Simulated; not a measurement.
# CdF₂, CdCl₂ and CdBr₂ side by side

CdF₂, CdCl₂ and CdBr₂ in single layers of one structure, each computed with PBE. They differ in one element alone, F, Cl and Br, which stand in one column of the periodic table. Each panel has its zero at its own valence-band top.

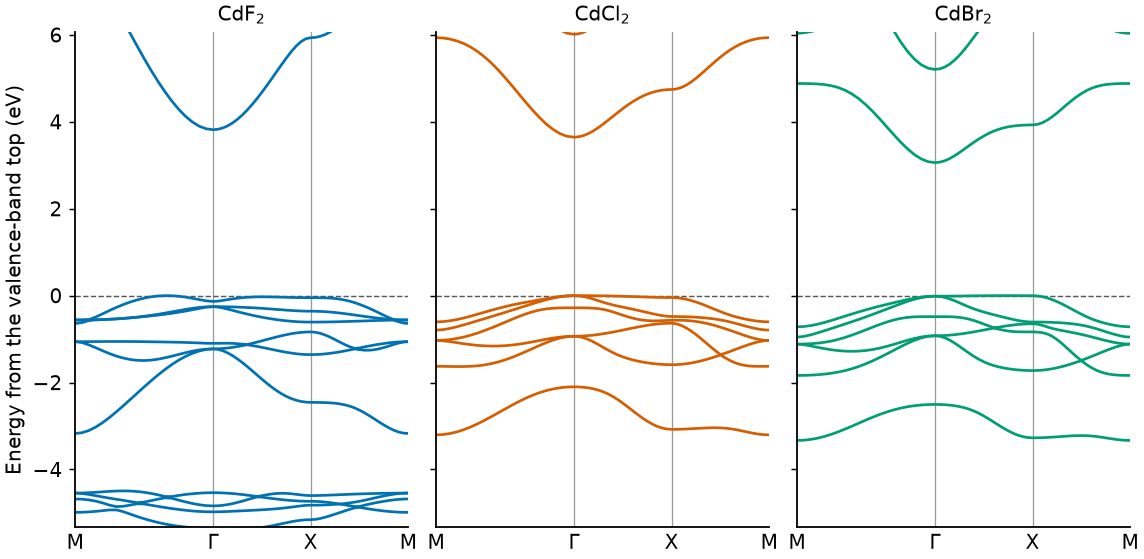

```
compound  a (Å)  gap on the path (eV)      kind                                     valence top  conduction bottom
    CdF₂   3.86                  3.82  indirect  between Γ and M (about 35 % of the way from Γ)                  Γ
   CdCl₂   4.07                  3.65    direct                                               Γ                  Γ
   CdBr₂   4.21                  3.06  indirect  between X and Γ (about 40 % of the way from X)                  Γ
```

From CdF₂ to CdBr₂ the gap falls at each step, from 3.82 to 3.06 eV. CdF₂ is indirect, CdCl₂ is direct and CdBr₂ is indirect. Spin–orbit coupling is left out, which matters most for the heaviest of them.

Wall times of the underlying runs (SCF and bands, PBE, 3 atoms, cutoff 420 eV), on shared hosts:

| formula | k-mesh | hardware | wall time |
| --- | --- | --- | --- |
| CdF2 | 7×7×1 | 4 threads of AMD EPYC 9R45 (Zen 5) | 1.8 s |
| CdCl2 | 7×7×1 | 4 threads of AMD EPYC 7R43 (Zen 3) | 5.5 s |
| CdBr2 | 6×6×1 | 4 threads of Intel Xeon Platinum 8259CL at 2.50GHz (Skylake/Cascade Lake) | 5.5 s |
